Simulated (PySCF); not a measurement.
**C2H2F2O2: NMR shifts, electronic excitations and K edges in gas and solvents**

Aim: compute the NMR shifts, electronic excitations and K edges of C2H2F2O2 (`O=C(O)C(F)F`), and see what a dielectric continuum does where one was used.

Computed with PySCF 2.14.0, with density-fitted response routines of our own, on a single molecule, in the gas phase or a continuum. Atoms are numbered from 0 throughout.

**Experimental background.**

Wikipedia, Fluorine-19 nuclear magnetic resonance spectroscopy reports: 19F shift of F4, F5 against CFCl3 (phase not stated) -127 ppm.

The runs below are set against these values where they give the same quantity.

### Step 1. Starting geometry

8 atoms, charge 0, multiplicity 1; geometry from: GFN2-xTB.

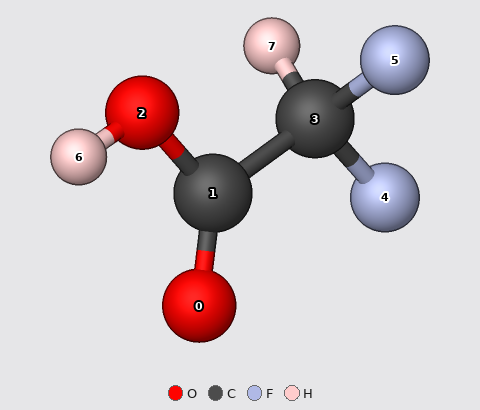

The starting geometry (oxygen red, carbon dark grey, fluorine light blue, hydrogen pink), atoms numbered.

### Step 2. Relaxing the molecule at PBE0-D3(BJ)/def2-SVP

Job settings and geometry (Å):

```
{"job": {"xc": "PBE0", "basis": "def2-SVP", "d3": "d3bj", "grid": 1, "kind": "geom"}, "charge": 0, "multiplicity": 1}
O      0.957385    -1.341143    -0.575773
C      0.551882    -0.330994    -0.091222
O      1.297734     0.601774     0.485292
C     -0.935787     0.082146    -0.017879
F     -1.721411    -0.870277    -0.546632
F     -1.134736     1.213763    -0.729360
H      2.243888     0.384845     0.429279
H     -1.249899     0.269298     1.021732
```

Standard output:

```text
step   0  E = -426.79757674  max force = 0.009151
step   1  E = -426.79747771  max force = 0.010223
step   2  E = -426.79827341  max force = 0.005111
step   3  E = -426.79835359  max force = 0.002403
step   4  E = -426.79835309  max force = 0.002855
step   5  E = -426.79839700  max force = 0.000250
step   6  E = -426.79840222  max force = 0.000253
optimisation converged
```

It took 52 s on 1 thread, shared host.

Step by step: (the energy doesn't fall at every step)

```tsv
step	energy from step 0 (eV)	largest force component (eV/Å)
0	0.0000	0.4706
1	0.0027	0.5257
2	-0.0190	0.2628
3	-0.0211	0.1236
4	-0.0211	0.1468
5	-0.0223	0.0129
6	-0.0225	0.0130
```

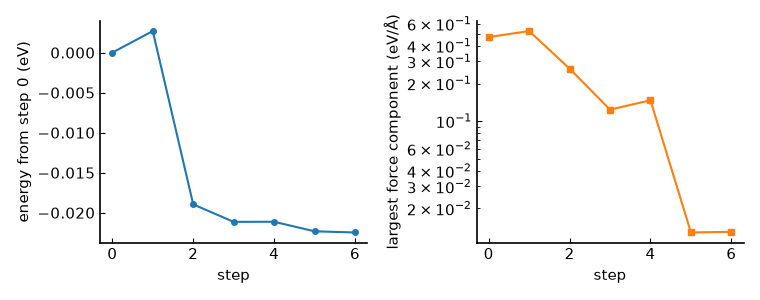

Energy and force, step by step.

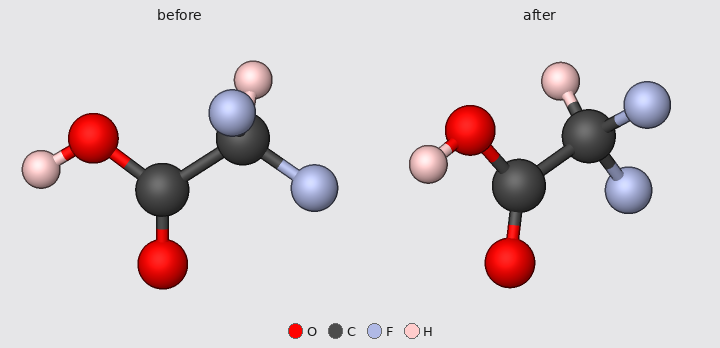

Before and after, at one scale.

Distances of close pairs at the start and the end, largest changes first:

```tsv
bond	before (Å)	after (Å)	change (Å)
C1–C3	1.546	1.531	-0.015
C3–F4	1.343	1.334	-0.009
C1–O2	1.326	1.332	+0.006
O0–C1	1.191	1.195	+0.003
C3–F5	1.351	1.349	-0.003
C3–H7	1.102	1.104	+0.002
O2–H6	0.972	0.970	-0.002
```

The end geometry stands in the next job.

```tsv
at the end point	value
point group (found at 0.08 Å tolerance)	C1
rotational constants (GHz, main isotopes)	5.596, 3.234, 2.324
dipole moment (D)	2.72
```

### Step 3. Nuclear shieldings: PBE0/pcSseg-1 in chloroform

Job settings and geometry (Å):

```
{"job": {"kind": "nmr", "xc": "PBE0", "basis": "pcSseg-1", "solvent": "chloroform", "pop": true}, "charge": 0, "multiplicity": 1}
O      0.957553    -0.825569    -1.177284
C      0.460752    -0.035951    -0.430940
O      0.773567     1.256436    -0.357220
C     -0.639294    -0.364987     0.581627
F     -0.803573    -1.687322     0.643088
F     -1.787428     0.206164     0.164280
H      1.446921     1.431279    -1.033685
H     -0.392506     0.028109     1.583863
```

Method: GIAO PBE0/pcSseg-1 NMR shielding, non-relativistic, IEF-PCM chloroform.

Standard output:

```text
coarse grid: 7760 points
cycle   1  E = -426.8234692507  dE =  1.120e+00  |g| = 1.083e+00  |ddm| = 2.497e+00
cycle   2  E = -426.4183898226  dE =  4.051e-01  |g| = 1.875e+00  |ddm| = 1.609e+00
cycle   3  E = -427.0160724568  dE = -5.977e-01  |g| = 2.464e-01  |ddm| = 1.144e+00
cycle   4  E = -427.0253293836  dE = -9.257e-03  |g| = 9.746e-02  |ddm| = 1.796e-01
cycle   5  E = -427.0269050730  dE = -1.576e-03  |g| = 1.299e-02  |ddm| = 5.427e-02
cycle   6  E = -427.0269386642  dE = -3.359e-05  |g| = 3.598e-03  |ddm| = 1.059e-02
cycle   7  E = -427.0269410259  dE = -2.362e-06  |g| = 9.116e-04  |ddm| = 2.353e-03
final grid: 78784 points
cycle   8  E = -427.0942281799  dE = -1.915e-05  |g| = 1.063e-02  |ddm| = 1.619e-02
cycle   9  E = -427.0941944344  dE =  3.375e-05  |g| = 1.757e-02  |ddm| = 1.423e-02
cycle  10  E = -427.0942469253  dE = -5.249e-05  |g| = 1.750e-03  |ddm| = 9.307e-03
cycle  11  E = -427.0942474542  dE = -5.289e-07  |g| = 2.628e-04  |ddm| = 1.036e-03
cycle  12  E = -427.0942474649  dE = -1.065e-08  |g| = 7.971e-05  |ddm| = 1.852e-04
cycle  13  E = -427.0942474661  dE = -1.254e-09  |g| = 9.788e-06  |ddm| = 6.054e-05
cycle  14  E = -427.0942474661  dE = -1.467e-11  |g| = 2.301e-06  |ddm| = 8.160e-06
converged SCF energy = -427.0942474661

GIAO shielding tensors (ppm)
atom      isotropic    diamagn.    paramagn.     s11        s22        s33       span
  0 O      -84.403     400.977    -485.380   -315.563   -238.330    300.684    616.247
  1 C       15.970     250.689    -234.719    -83.431     55.286     76.055    159.487
  2 O      127.029     392.648    -265.619    -40.513    180.393    241.208    281.721
  3 C       74.519     237.942    -163.423     56.393     73.671     93.493     37.100
  4 F      328.401     469.598    -141.197    234.018    341.379    409.807    175.789
  5 F      322.619     471.088    -148.470    202.963    348.639    416.254    213.290
  6 H       24.348      29.436      -5.088     19.535     21.056     32.453     12.918
  7 H       25.202      26.347      -1.145     22.149     24.817     28.640      6.491
```

Wall time 20 s (1 thread, shared host).

Shifts follow as δ = σ(reference) − σ, with reference shieldings (ppm) from runs at the same level and on the same kind of geometry: 1H TMS 31.25, 13C TMS 185.2, 19F CFCl3 179.6, 17O H2O 341.0. The references are single molecules in the same continuum, so shifts against H2O, NH3, PH3, H3PO4 or CFCl3 are not on the usual liquid scales and can be off by tens of ppm. Atoms listed in one row are averaged.

```tsv
atoms	environment	σ (ppm)	δ (ppm)	measured
C1	carboxylic acid carbon	16.0	169.2	–
C3	sp3 CH bonded to 2 F, α to a carbonyl	74.5	110.6	–
H6	hydrogen on an acid hydroxyl oxygen	24.35	6.90	–
H7	hydrogen on an sp3 CH bonded to 2 F, α to a carbonyl	25.20	6.05	–
O0	carbonyl oxygen	-84.4	425.4	–
O2	acid hydroxyl oxygen	127.0	213.9	–
F4, F5	fluorine of a CF2 group	325.5	-145.9	-127.0
```

Measured data from: Wikipedia, Fluorine-19 nuclear magnetic resonance spectroscopy, against CFCl3.

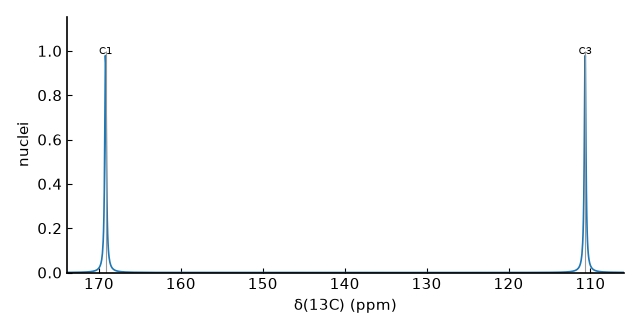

13C lines at the computed shifts, without couplings. Lines are broadened to a width of 0.23 ppm (Lorentzian).

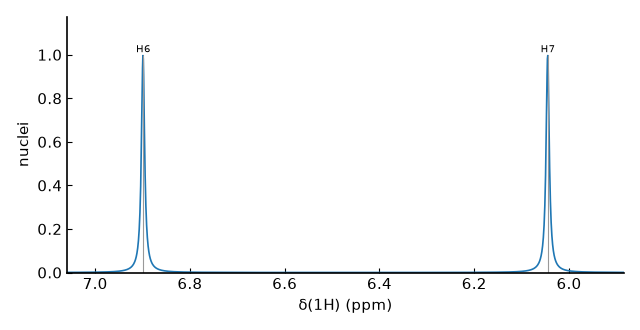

1H lines at the computed shifts, without couplings. Lines are broadened to a width of 0.01 ppm (Lorentzian).

The run also stored atomic charges by several schemes (e):

```tsv
atoms	Mulliken	IAO	Hirshfeld	ESP fit
O0	-0.40	-0.45	-0.27	-0.54
C1	0.39	0.51	0.20	0.66
O2	-0.36	-0.47	-0.16	-0.63
C3	0.54	0.41	0.15	0.38
F4, F5	-0.29	-0.29	-0.10	-0.23
```

Hirshfeld charges:

```tsv
atom	value (e)
O0	-0.27
C1	0.20
O2	-0.16
C3	0.15
F4	-0.09
F5	-0.10
H6	0.21
H7	0.07
```

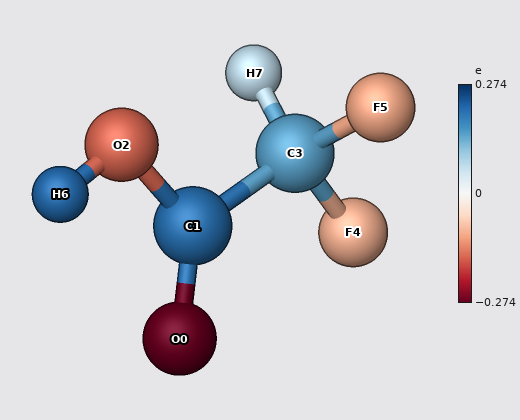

Hirshfeld charges, as colours on the atoms.

Mayer bond orders: O0–C1 1.98, C1–O2 1.17, C1–C3 0.88, C3–F4 1.00, C3–F5 0.96.

### Step 4. Shielding tensors: PBE0/pcSseg-1 in cyclohexane

The job, as its differences from that of step 3:

```diff
@@ -1,2 +1,2 @@
-{"job": {"kind": "nmr", "xc": "PBE0", "basis": "pcSseg-1", "solvent": "chloroform", "pop": true}, "charge": 0, "multiplicity": 1}
+{"job": {"kind": "nmr", "xc": "PBE0", "basis": "pcSseg-1", "solvent": "cyclohexane", "pop": false}, "charge": 0, "multiplicity": 1}
 O      0.957553    -0.825569    -1.177284
```

With the program's defaults for keys left out, this is: GIAO PBE0/pcSseg-1 NMR shielding, non-relativistic, IEF-PCM cyclohexane.

Standard output:

```text
coarse grid: 7760 points
cycle   1  E = -426.8149950368  dE =  1.129e+00  |g| = 1.091e+00  |ddm| = 2.497e+00
cycle   2  E = -426.3738646268  dE =  4.411e-01  |g| = 1.931e+00  |ddm| = 1.690e+00
cycle   3  E = -427.0092897723  dE = -6.354e-01  |g| = 2.738e-01  |ddm| = 1.221e+00
cycle   4  E = -427.0210244246  dE = -1.173e-02  |g| = 1.016e-01  |ddm| = 1.993e-01
cycle   5  E = -427.0227425812  dE = -1.718e-03  |g| = 1.400e-02  |ddm| = 5.758e-02
cycle   6  E = -427.0227817071  dE = -3.913e-05  |g| = 3.821e-03  |ddm| = 1.156e-02
cycle   7  E = -427.0227843814  dE = -2.674e-06  |g| = 9.453e-04  |ddm| = 2.584e-03
final grid: 78784 points
cycle   8  E = -427.0900857037  dE = -1.872e-05  |g| = 1.075e-02  |ddm| = 1.627e-02
cycle   9  E = -427.0900487844  dE =  3.692e-05  |g| = 1.812e-02  |ddm| = 1.473e-02
cycle  10  E = -427.0901047742  dE = -5.599e-05  |g| = 1.956e-03  |ddm| = 9.817e-03
cycle  11  E = -427.0901054433  dE = -6.691e-07  |g| = 2.539e-04  |ddm| = 1.155e-03
cycle  12  E = -427.0901054531  dE = -9.829e-09  |g| = 8.026e-05  |ddm| = 1.838e-04
cycle  13  E = -427.0901054543  dE = -1.262e-09  |g| = 1.086e-05  |ddm| = 6.197e-05
cycle  14  E = -427.0901054544  dE = -2.103e-11  |g| = 2.992e-06  |ddm| = 9.130e-06
converged SCF energy = -427.0901054544

GIAO shielding tensors (ppm)
atom      isotropic    diamagn.    paramagn.     s11        s22        s33       span
  0 O      -93.295     400.528    -493.823   -327.742   -249.765    297.623    625.366
  1 C       16.836     250.911    -234.075    -84.417     58.858     76.068    160.485
  2 O      128.474     392.393    -263.919    -35.083    176.052    244.453    279.536
  3 C       74.769     237.845    -163.075     56.168     73.925     94.215     38.048
  4 F      325.801     469.372    -143.571    231.563    339.436    406.405    174.842
  5 F      320.533     470.910    -150.377    201.058    347.320    413.221    212.163
  6 H       24.725      29.711      -4.985     19.858     21.600     32.719     12.861
  7 H       25.327      26.530      -1.203     22.282     24.968     28.730      6.448
```

It took 17 s on 1 thread, shared host.

Key values: δ C1 168.0, C3 110.1, O0 431.6, O2 209.8, H6 6.53, H7 5.93 ppm.

### Step 5. Shielding tensors: PBE0/pcSseg-1 in water

The job, as its differences from that of step 4:

```diff
@@ -1,2 +1,2 @@
-{"job": {"kind": "nmr", "xc": "PBE0", "basis": "pcSseg-1", "solvent": "cyclohexane", "pop": false}, "charge": 0, "multiplicity": 1}
+{"job": {"kind": "nmr", "xc": "PBE0", "basis": "pcSseg-1", "solvent": "water", "pop": false}, "charge": 0, "multiplicity": 1}
 O      0.957553    -0.825569    -1.177284
```

Level: GIAO PBE0/pcSseg-1 NMR shielding, non-relativistic, IEF-PCM water.

Standard output:

```text
coarse grid: 7760 points
cycle   1  E = -426.8308637953  dE =  1.113e+00  |g| = 1.076e+00  |ddm| = 2.497e+00
cycle   2  E = -426.4538220825  dE =  3.770e-01  |g| = 1.830e+00  |ddm| = 1.543e+00
cycle   3  E = -427.0217966460  dE = -5.680e-01  |g| = 2.247e-01  |ddm| = 1.083e+00
cycle   4  E = -427.0292913904  dE = -7.495e-03  |g| = 9.402e-02  |ddm| = 1.641e-01
cycle   5  E = -427.0307546863  dE = -1.463e-03  |g| = 1.223e-02  |ddm| = 5.177e-02
cycle   6  E = -427.0307843339  dE = -2.965e-05  |g| = 3.437e-03  |ddm| = 9.850e-03
cycle   7  E = -427.0307864885  dE = -2.155e-06  |g| = 8.821e-04  |ddm| = 2.208e-03
final grid: 78784 points
cycle   8  E = -427.0980608334  dE = -1.954e-05  |g| = 1.052e-02  |ddm| = 1.613e-02
cycle   9  E = -427.0980296672  dE =  3.117e-05  |g| = 1.711e-02  |ddm| = 1.381e-02
cycle  10  E = -427.0980792669  dE = -4.960e-05  |g| = 1.581e-03  |ddm| = 8.884e-03
cycle  11  E = -427.0980796933  dE = -4.264e-07  |g| = 2.727e-04  |ddm| = 9.425e-04
cycle  12  E = -427.0980797049  dE = -1.156e-08  |g| = 7.956e-05  |ddm| = 1.872e-04
cycle  13  E = -427.0980797061  dE = -1.246e-09  |g| = 9.143e-06  |ddm| = 5.969e-05
cycle  14  E = -427.0980797061  dE = -1.239e-11  |g| = 1.871e-06  |ddm| = 7.609e-06
converged SCF energy = -427.0980797061

GIAO shielding tensors (ppm)
atom      isotropic    diamagn.    paramagn.     s11        s22        s33       span
  0 O      -76.177     401.396    -477.573   -304.307   -227.614    303.390    607.697
  1 C       15.177     250.487    -235.310    -82.524     52.001     76.054    158.578
  2 O      125.625     392.861    -267.237    -45.377    184.093    238.158    283.535
  3 C       74.259     238.025    -163.767     56.580     73.426     92.771     36.192
  4 F      330.810     469.812    -139.002    236.313    343.173    412.942    176.629
  5 F      324.509     471.256    -146.747    204.718    349.803    419.006    214.288
  6 H       24.018      29.193      -5.175     19.255     20.582     32.217     12.962
  7 H       25.083      26.170      -1.088     22.021     24.671     28.555      6.534
```

Run time: 16 s. Hardware: 1 thread, shared host.

This run: δ C1 170.3, C3 111.2, O0 419.4, O2 217.6, H6 7.22, H7 6.16 ppm.

### Step 6. NMR shieldings: WP04/pcSseg-1 in chloroform

The job, as its differences from that of step 5:

```diff
@@ -1,2 +1,2 @@
-{"job": {"kind": "nmr", "xc": "PBE0", "basis": "pcSseg-1", "solvent": "water", "pop": false}, "charge": 0, "multiplicity": 1}
+{"job": {"kind": "nmr", "xc": "WP04", "basis": "pcSseg-1", "solvent": "chloroform", "pop": false}, "charge": 0, "multiplicity": 1}
 O      0.957553    -0.825569    -1.177284
```

Method: GIAO WP04/pcSseg-1 NMR shielding, non-relativistic, IEF-PCM chloroform.

Standard output:

```text
coarse grid: 7760 points
cycle   1  E = -435.0314795464  dE =  1.177e+00  |g| = 1.588e+00  |ddm| = 2.534e+00
cycle   2  E = -433.9239218162  dE =  1.108e+00  |g| = 2.940e+00  |ddm| = 2.441e+00
cycle   3  E = -435.3778971586  dE = -1.454e+00  |g| = 4.909e-01  |ddm| = 1.938e+00
cycle   4  E = -435.4148820425  dE = -3.698e-02  |g| = 2.260e-01  |ddm| = 3.748e-01
cycle   5  E = -435.4230892902  dE = -8.207e-03  |g| = 4.815e-02  |ddm| = 1.313e-01
cycle   6  E = -435.4235779054  dE = -4.886e-04  |g| = 7.374e-03  |ddm| = 3.536e-02
cycle   7  E = -435.4235870919  dE = -9.187e-06  |g| = 2.265e-03  |ddm| = 4.372e-03
final grid: 78784 points
cycle   8  E = -435.5166430870  dE = -3.580e-05  |g| = 9.555e-03  |ddm| = 1.814e-02
cycle   9  E = -435.5165925164  dE =  5.057e-05  |g| = 1.943e-02  |ddm| = 1.419e-02
cycle  10  E = -435.5166579418  dE = -6.543e-05  |g| = 2.127e-03  |ddm| = 1.021e-02
cycle  11  E = -435.5166587361  dE = -7.943e-07  |g| = 3.021e-04  |ddm| = 1.211e-03
cycle  12  E = -435.5166587501  dE = -1.395e-08  |g| = 6.958e-05  |ddm| = 1.683e-04
cycle  13  E = -435.5166587510  dE = -9.335e-10  |g| = 2.233e-05  |ddm| = 5.436e-05
converged SCF energy = -435.5166587510

GIAO shielding tensors (ppm)
atom      isotropic    diamagn.    paramagn.     s11        s22        s33       span
  0 O      -91.522     402.710    -494.232   -315.326   -249.797    290.556    605.882
  1 C        3.632     251.927    -248.295    -98.919     47.891     61.924    160.843
  2 O      115.992     394.692    -278.699    -54.293    172.662    229.608    283.901
  3 C       59.712     239.608    -179.896     41.359     58.645     79.132     37.774
  4 F      323.378     472.613    -149.235    226.470    349.421    394.243    167.774
  5 F      317.063     474.152    -157.089    197.445    357.077    396.667    199.222
  6 H       24.334      29.320      -4.986     19.948     20.957     32.096     12.148
  7 H       25.464      26.711      -1.246     22.661     25.107     28.625      5.964
```

It took 16 s on 1 thread, shared host.

Key values: δ C1 169.5, C3 113.4, O0 416.4, O2 208.9, H6 7.21, H7 6.08 ppm.

### Step 7. NMR shieldings: wB97X-D/pcSseg-1 in chloroform

The job, as its differences from that of step 6:

```diff
@@ -1,2 +1,2 @@
-{"job": {"kind": "nmr", "xc": "WP04", "basis": "pcSseg-1", "solvent": "chloroform", "pop": false}, "charge": 0, "multiplicity": 1}
+{"job": {"kind": "nmr", "xc": "wB97X-D", "basis": "pcSseg-1", "solvent": "chloroform", "pop": false}, "charge": 0, "multiplicity": 1}
 O      0.957553    -0.825569    -1.177284
```

With the program's defaults for keys left out, this is: GIAO wB97X-D/pcSseg-1 NMR shielding, non-relativistic, IEF-PCM chloroform.

Standard output:

```text
coarse grid: 7760 points
cycle   1  E = -427.0747602939  dE =  1.194e+00  |g| = 1.191e+00  |ddm| = 2.455e+00
cycle   2  E = -426.9216767064  dE =  1.531e-01  |g| = 1.590e+00  |ddm| = 1.386e+00
cycle   3  E = -427.3281951907  dE = -4.065e-01  |g| = 1.416e-01  |ddm| = 8.103e-01
cycle   4  E = -427.3307460469  dE = -2.551e-03  |g| = 7.845e-02  |ddm| = 1.024e-01
cycle   5  E = -427.3317455005  dE = -9.995e-04  |g| = 9.119e-03  |ddm| = 4.085e-02
cycle   6  E = -427.3317659646  dE = -2.046e-05  |g| = 2.759e-03  |ddm| = 9.521e-03
cycle   7  E = -427.3317681882  dE = -2.224e-06  |g| = 7.792e-04  |ddm| = 3.257e-03
final grid: 78784 points
cycle   8  E = -427.3980913735  dE = -9.859e-05  |g| = 6.503e-03  |ddm| = 2.649e-02
cycle   9  E = -427.3980923791  dE = -1.006e-06  |g| = 6.514e-03  |ddm| = 7.120e-03
cycle  10  E = -427.3980977837  dE = -5.405e-06  |g| = 4.243e-04  |ddm| = 2.843e-03
cycle  11  E = -427.3980978482  dE = -6.449e-08  |g| = 2.020e-04  |ddm| = 7.238e-04
cycle  12  E = -427.3980978589  dE = -1.071e-08  |g| = 5.610e-05  |ddm| = 2.212e-04
cycle  13  E = -427.3980978600  dE = -1.097e-09  |g| = 3.815e-05  |ddm| = 7.214e-05
cycle  14  E = -427.3980978604  dE = -3.730e-10  |g| = 8.241e-06  |ddm| = 4.266e-05
converged SCF energy = -427.3980978604

GIAO shielding tensors (ppm)
atom      isotropic    diamagn.    paramagn.     s11        s22        s33       span
  0 O      -82.177     401.627    -483.804   -313.981   -236.015    303.465    617.445
  1 C       15.043     250.724    -235.681    -85.137     54.430     75.837    160.974
  2 O      130.540     393.321    -262.780    -35.898    181.852    245.667    281.565
  3 C       74.459     238.105    -163.647     56.905     73.271     93.200     36.295
  4 F      331.945     469.986    -138.040    237.673    345.537    412.625    174.952
  5 F      326.476     471.484    -145.008    207.966    353.466    417.995    210.029
  6 H       24.419      29.395      -4.976     19.669     20.964     32.625     12.956
  7 H       25.335      26.502      -1.167     22.294     24.950     28.762      6.468
```

Run time: 20 s. Hardware: 1 thread, shared host.

This run: δ C1 170.2, C3 110.8, O0 421.8, O2 209.1, H6 6.94, H7 6.03 ppm.

### Step 8. Ultraviolet spectrum: CAM-B3LYP/def2-SVPD

The job, as its differences from that of step 7:

```diff
@@ -1,2 +1,2 @@
-{"job": {"kind": "nmr", "xc": "wB97X-D", "basis": "pcSseg-1", "solvent": "chloroform", "pop": false}, "charge": 0, "multiplicity": 1}
+{"job": {"kind": "uv", "xc": "CAM-B3LYP", "basis": "def2-SVPD", "dynamic": true, "nstates": 6, "ntriplets": 0}, "charge": 0, "multiplicity": 1}
 O      0.957553    -0.825569    -1.177284
```

With the program's defaults for keys left out, this is: TDDFT CAM-B3LYP/def2-SVPD, vertical, gas phase, core orbitals frozen in the response.

Standard output:

```text
coarse grid: 7760 points
cycle   1  E = -426.8161069334  dE =  1.168e+00  |g| = 1.134e+00  |ddm| = 3.314e+00
cycle   2  E = -426.5282380795  dE =  2.879e-01  |g| = 1.752e+00  |ddm| = 2.302e+00
cycle   3  E = -427.0540901748  dE = -5.259e-01  |g| = 2.050e-01  |ddm| = 1.453e+00
cycle   4  E = -427.0603443858  dE = -6.254e-03  |g| = 9.163e-02  |ddm| = 2.256e-01
cycle   5  E = -427.0618208425  dE = -1.476e-03  |g| = 1.035e-02  |ddm| = 7.974e-02
cycle   6  E = -427.0618437958  dE = -2.295e-05  |g| = 3.028e-03  |ddm| = 1.582e-02
cycle   7  E = -427.0618461418  dE = -2.346e-06  |g| = 1.072e-03  |ddm| = 5.277e-03
final grid: 78784 points
cycle   8  E = -427.1344717277  dE = -2.206e-05  |g| = 3.801e-03  |ddm| = 3.876e-02
cycle   9  E = -427.1344700228  dE =  1.705e-06  |g| = 5.108e-03  |ddm| = 6.664e-03
cycle  10  E = -427.1344741492  dE = -4.126e-06  |g| = 5.045e-04  |ddm| = 3.557e-03
cycle  11  E = -427.1344741847  dE = -3.555e-08  |g| = 3.146e-04  |ddm| = 6.243e-04
cycle  12  E = -427.1344742028  dE = -1.804e-08  |g| = 3.706e-05  |ddm| = 2.981e-04
cycle  13  E = -427.1344742032  dE = -4.072e-10  |g| = 1.710e-05  |ddm| = 6.130e-05
converged SCF energy = -427.1344742032

Static polarisability (au): isotropic 34.487, principal 27.956 37.391 38.114

Singlet excitations
state   eV       nm        f      main configurations
  1   5.6348    220.0   0.00052   H->L 0.94
  2   7.9497    156.0   0.04731   H->L+1 0.74, H-1->L 0.19
  3   8.3741    148.1   0.00630   H-2->L 0.86
  4   8.5328    145.3   0.12329   H-1->L 0.56, H->L+1 0.17, H->L+2 0.15
  5   8.8531    140.0   0.00361   H-1->L+1 0.92
  6   9.1654    135.3   0.06664   H->L+2 0.70, H-1->L 0.14
```

It took 37 s on 1 thread, shared host.

The orbitals next to the gap, with their largest atomic shares:

```tsv
orbital	eV	atoms
HOMO−3	-13.79	F4 61 %, F5 23 %, O2 5 %
HOMO−2	-12.53	F4 26 %, F5 18 %, O0 15 %
HOMO−1	-11.79	O2 43 %, O0 42 %, C1 12 %
HOMO	-10.49	O0 60 %, C3 10 %, C1 10 %
LUMO	0.11	C1 35 %, O0 28 %, O2 13 %
LUMO+1	0.73	O2 38 %, H6 20 %, C1 18 %
LUMO+2	1.61	C3 23 %, H7 21 %, O2 15 %
```

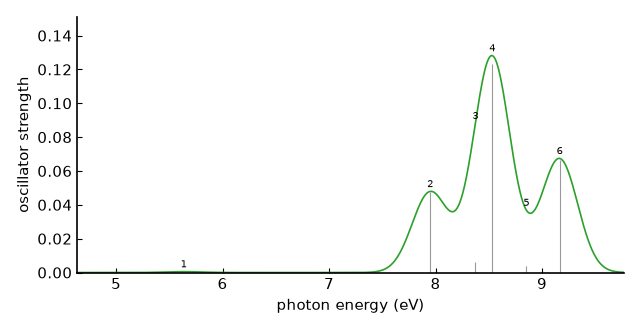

Absorption spectrum from the 6 singlet states computed; above the last one it falls off for lack of states. Lines are broadened to a width of 0.40 eV (Gaussian).

Further results of this job:

```tsv
property	computed
dipole moment (D)	2.88
polarisability (Å³)	5.11
HOMO–LUMO gap (eV)	10.61
−ε(HOMO) (eV)	10.49
C6 with itself (au)	640
```

(Part 1 of 2 ends here.)
